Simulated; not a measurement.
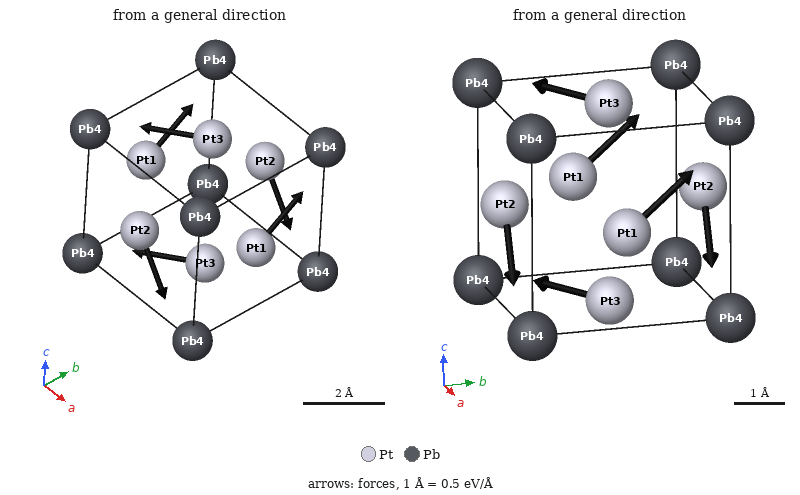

The figure gives a spheres-only picture of the atoms, viewed from two general directions. The wireframe shows the simulation cell. The arrows are the computed forces on the atoms.

System: Pt$_{3}$Pb. Setup: DFT PBE, scalar-relativistic, plane waves, PAW; an energy cutoff of 420 eV, a 9×9×9 grid in reciprocal space, Gaussian smearing of 0.1 eV, no spin polarisation.

Are the forces small enough to call this converged?

No. The atoms still feel forces of up to about 0.7 eV/Å, far above a usual threshold of 0.01 to 0.03 eV/Å.

Which atom has the biggest force on it?

All Pt atoms, about 0.7 eV/Å.

The model was built from a structure as deposited in the Crystallography Open Database. The cell was then strained or its atoms displaced on purpose. A calculation with the program used it as input.

The PBE single point behind this (4 atoms in its input) took 25 s of wall time on one thread (processor not recorded). The program was a development build.
